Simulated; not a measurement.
**SnPd3: single-point calculation**

SnPd3 (Pm-3m, 4 atoms in the cell), computed with DFT PBEsol, scalar-relativistic, plane waves, PAW, no spin polarisation.

The structure derives from an entry of the Crystallography Open Database.

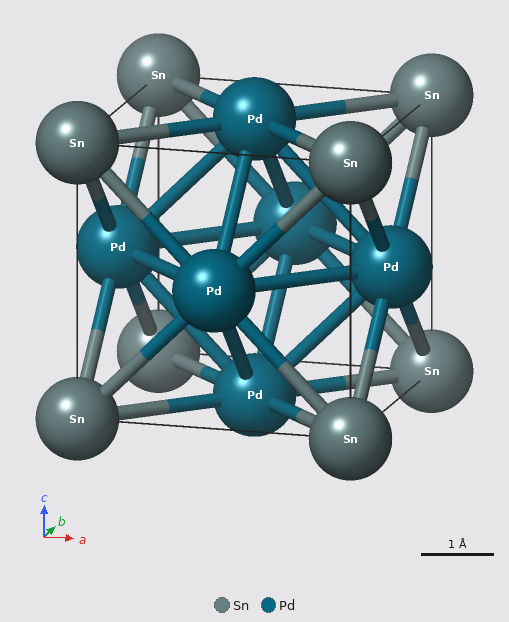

Fig. 1: The structure (ball-and-stick view of the cell of the calculation, seen slightly off an axis).

Input file:
```yaml
crystal:
  lattice:
    - [3.9669993209, 0.0, 0.0]
    - [0.0, 3.9669993209, 0.0]
    - [0.0, 0.0, 3.9669993209]
  atoms:
    - { symbol: Sn, position: [0.0, 0.0, 0.0] }
    - { symbol: Pd, position: [0.5, 0.5, 0.0] }
    - { symbol: Pd, position: [0.0, 0.5, 0.5] }
    - { symbol: Pd, position: [0.5, 0.0, 0.5] }
basis:
  ecutwfc: 420
  ecutrho_ratio: 4
kpoints:
  mp_grid: { grid: [8, 8, 8] }
hamiltonian:
  xc: pbesol
scf:
  occupations: { method: gaussian, width: 0.05 }
output:
  forces: true
  stress: true
  eigenvalues: true
```

Run on 8 threads of Arm Neoverse V2, 24 GiB of memory available, shared host.

Command:
```bash
dft run input.yaml --threads 8 --pin off --max-ram 15360MiB --backend cpu --events-out ev --progress --plain --runs-dir out
```

What the program printed:
```
Engine: dft, aarch64-unknown-linux-gnu
Pseudopotentials: kind: paw
Pseudopotential: Sn, paw, valence charge 14, recommended cutoff 420 eV (normal), Sn.paw
Pseudopotential: Pd, paw, valence charge 18, recommended cutoff 420 eV (normal), Pd.paw
Functional definition: PBEsol
  exchange = pbesol_x
  correlation = pbesol_c
Crystal: 4 atoms, lattice volume = 62.429 Å³
Basis set: ecut = 420 eV, 1213 PW (Γ), exchange–correlation on 54×54×54 points (8 copies of the dense FFT grid, shifted against one another)
Bands: 41, of which v1, the nominal top of the filled ones, is band 34 counted from 1 (33 counted from 0)
Symmetry: 48 space group operations
Space group: Pm-3m (ITA 221), of the structure as read, at distance tolerance 4.0e-5 Å
k-points: 35 of 512
Non-local potential: Sn, projectors of the file, l = 0: 2, l = 1: 2, l = 2: 2, l = 3: 2
Non-local potential: Pd, projectors of the file, l = 0: 2, l = 1: 2, l = 2: 2, l = 3: 1
PAW form: soft (Blöchl's): semilocal exchange-correlation on the pseudo side does not see the compensation charge
PAW frozen core: Sn, regenerated for the run's functional, and the local potential with it (the file was generated under x = pbe(κ = 0.804, μ = 0.2195149727645171), c = pbe(β = 0.06672455060314922))
PAW frozen core: Pd, regenerated for the run's functional, and the local potential with it (the file was generated under x = pbe(κ = 0.804, μ = 0.2195149727645171), c = pbe(β = 0.06672455060314922))
PAW one-centre angular grid: Sn, 590 points (default); XC on 64 Gauss nodes
PAW one-centre angular grid: Pd, 590 points (default); XC on 64 Gauss nodes
Initial density: superposition of atomic densities (neutral atoms: chi_scale 0, normalization atom), corrected by the library's trained network
Initial wavefunctions: pseudopotential atomic-orbital guess
Functional: x = pbesol(κ = 0.804, μ = 0.12345679012345678), c = pbesol(β = 0.046)
SCF iter   1: F=—  HF=-26671.904915 eV  |F-HF|=—  |Δ(HF+E_count)|=         —  Δρ=1.06e-2  dr2=6.43e-2  ethr=1.77e-3  ⟨swp⟩=6.4  Hψ=5715  notcnv=0  defer=1
preconditioner: auto → Resta (q_TF=auto, 2.767 Å⁻¹)  ε∞=6.9  [insulator: Δε(μ)=0.055 eV  Ē_g=12.854 eV  σ=0.050 eV  W_gap=0.56  n_scr=26 (ndim 8)  ℏωp=31.2 eV  f_vac=0.000  D(μ)=1.18/eV (n_scr^D=6)  ε∞_Penn≈6.9]
SCF iter   2: F=—  HF=-26671.891203 eV  |F-HF|=—  |Δ(HF+E_count)|=   1.37e-2  Δρ=3.85e-3  dr2=8.21e-3  ethr=9.46e-5  ⟨swp⟩=2.8  Hψ=2471  notcnv=0  defer=62
SCF iter   3: F=—  HF=-26671.889213 eV  |F-HF|=—  |Δ(HF+E_count)|=   1.99e-3  Δρ=7.77e-4  dr2=2.36e-4  ethr=1.21e-5  ⟨swp⟩=2.0  Hψ=1820  notcnv=0  defer=29
automatic band count: iteration 3 solves 40 bands in place of 41: the levels show a gap, and the empty bands left out lie too high to hold charge; the band table lists the bands solved (type scf.n_extra_bands for more)
SCF iter   4: F=—  HF=-26671.889156 eV  |F-HF|=—  |Δ(HF+E_count)|=   5.70e-5  Δρ=9.59e-5  dr2=2.88e-6  ethr=3.48e-7  ⟨swp⟩=2.1  Hψ=1931  notcnv=0  defer=29
SCF iter   5: F=—  HF=-26671.889159 eV  |F-HF|=—  |Δ(HF+E_count)|=   2.93e-6  Δρ=1.81e-5  dr2=2.04e-7  ethr=4.23e-9  ⟨swp⟩=2.4  Hψ=2276  notcnv=0  defer=29
SCF iter   6: F=-26671.889159 eV  HF=-26671.889159 eV  |F-HF|=6.12e-9  |Δ(HF+E_count)|=   5.68e-8  Δρ=4.95e-6  dr2=1.33e-8  ethr=1.47e-10  ⟨swp⟩=7.0  Hψ=5517  notcnv=0
SCF 1 converged in 6 iterations: F = -26671.889159 eV  dr2 = 1.33e-8
  greatest PAW one-centre occupation: 0.999 electrons in one spin orbital (limit 2), on the Pd atom at site 3 (counted from 0), in its partial waves of l = 0
SCF converged after 6 iterations
Free energy (F): -26671.889159 eV
Harris-Foulkes:  -26671.889159 eV  (|F-HF|=6.12e-9)
Internal energy: -26671.888355 eV  (E = F + TS)
E sigma→0 (E₀):  -26671.888757 eV
Entropy (-TS):   -0.000804 eV (-0.201 meV/atom)
Fermi energy:    19.135182 eV
--- Per-component energies (eV) ---
  E_band       = -422.958590
  E_kinetic    = 1735.194530
  E_local      = -6017.302417  (includes V_loc(G=0)·N_el)
  E_nonlocal   = 629.026011
  E_hartree    = 2657.773329
  E_xc         = -884.396370
  E_vxc        = -733.614256  (∫ρ·V_xc dr)
  E_paw        = -15124.962331  (= ΣΔE_a)
  E_vpaw       = -1351.813295  (= ΣTr[D̂ρ^β])
  E_aug_tail   = 0.000629  (compensation charges beyond the density's cutoff)
  E_ewald      = -9668.414148
  E_core_change = 1.192412  (= ΣΔE_core)
  E_smearing   = -0.000804  (= −TS)
  E_closure    = 0.000000  (closes the sum)
  Σ components = -26671.889159   (vs F -26671.889159, Δ=0.00e0)
--- Forces (eV/Å), atoms counted from 1 ---
  atom   1  Sn     0.00000000     0.00000000     0.00000000
  atom   2  Pd     0.00000000    -0.00000000    -0.00000000
  atom   3  Pd     0.00000000     0.00000000     0.00000000
  atom   4  Pd    -0.00000000    -0.00000000     0.00000000
  max |Σ_I F_I| component: 8.84e-29 eV/Å
--- Stress (GPa, compression-positive) ---
        1.013956       0.000000      -0.000000
       -0.000000       1.013956       0.000000
        0.000000       0.000000       1.013956
  P = ⅓ Tr σ = 1.0140 GPa (10.140 kbar)
--- Band table (eV; the first three rows and the last of 35) ---
  k-point 0: bands = ["-65.0104", "-64.9675", "-64.9675", "-30.8779", "-30.8779", "-30.8779", "-30.7843", "-30.7843", "-30.7843", "-30.5924", "-30.5924", "-30.5924", "-2.1909", "-2.1909", "-2.1729", "-2.1729", "-2.1729", "8.6299", "13.6301", "14.5881", "14.5881", "14.6263", "14.6263", "14.6263", "16.9742", "16.9742", "16.9742", "18.0989", "18.0989", "18.6140", "18.8593", "18.8593", "18.8593", "19.0857", "19.0857", "19.0857", "23.3238", "26.6535", "26.6535", "28.2646"]
  k-point 1: bands = ["-65.0090", "-64.9690", "-64.9675", "-30.8734", "-30.8734", "-30.8714", "-30.7857", "-30.7857", "-30.7847", "-30.5999", "-30.5957", "-30.5957", "-2.1891", "-2.1845", "-2.1726", "-2.1713", "-2.1713", "8.7856", "13.7347", "14.4717", "14.6596", "14.6596", "14.6640", "14.7106", "16.7408", "16.7408", "16.9128", "17.7914", "18.0933", "18.4125", "18.4231", "18.4231", "18.5009", "19.0860", "19.8406", "19.8406", "23.7396", "26.6378", "26.7358", "28.2030"]
  k-point 2: bands = ["-65.0049", "-64.9730", "-64.9675", "-30.8613", "-30.8613", "-30.8541", "-30.7901", "-30.7901", "-30.7857", "-30.6196", "-30.6037", "-30.6037", "-2.1846", "-2.1717", "-2.1690", "-2.1673", "-2.1673", "9.2314", "13.8468", "14.1841", "14.7277", "14.7277", "14.7636", "15.0532", "16.3971", "16.3971", "16.7563", "17.0023", "17.9146", "17.9146", "17.9153", "18.0141", "18.2417", "19.0868", "21.0354", "21.0354", "23.7867", "26.5959", "27.2185", "27.4547"]
  k-point 34: bands = ["-64.9817", "-64.9817", "-64.9817", "-30.9035", "-30.9035", "-30.9035", "-30.8478", "-30.7042", "-30.7042", "-30.7042", "-30.5554", "-30.5554", "-2.1876", "-2.1876", "-2.1876", "-2.1290", "-2.1290", "10.5602", "14.4484", "14.4484", "14.4484", "15.9615", "15.9615", "15.9615", "16.5024", "16.5024", "16.5024", "17.1294", "17.1294", "17.1294", "17.3584", "17.3584", "18.7312", "18.7312", "18.7312", "19.6658", "20.0704", "24.0044", "24.0044", "24.0044"]
```

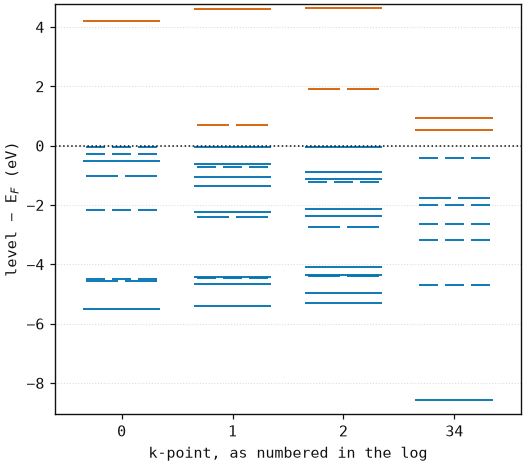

Fig. 2: Kohn–Sham levels near the Fermi level (dotted) at the few k-points that the log prints; levels within 0.02 eV of each other stand side by side. The system is metallic on the full mesh.

Results in brief:

```json
{"quantity": "outcome", "value": "converged"}
{"quantity": "space group (tolerance 0.01 Å)", "value": "Pm-3m (221)"}
{"quantity": "electrons treated", "value": "68"}
{"quantity": "free energy", "value": "−26671.8892 eV"}
{"quantity": "Fermi energy", "value": "19.135 eV"}
{"quantity": "gap on the k-point mesh", "value": "none (metallic)"}
{"quantity": "pressure", "value": "1.01 GPa"}
{"quantity": "largest force (length of the vector)", "value": "under 0.001 eV/Å"}
{"quantity": "wall time", "value": "0.73 s (CPU time 4.3 s)"}
{"quantity": "peak memory", "value": "0.45 GiB"}
```
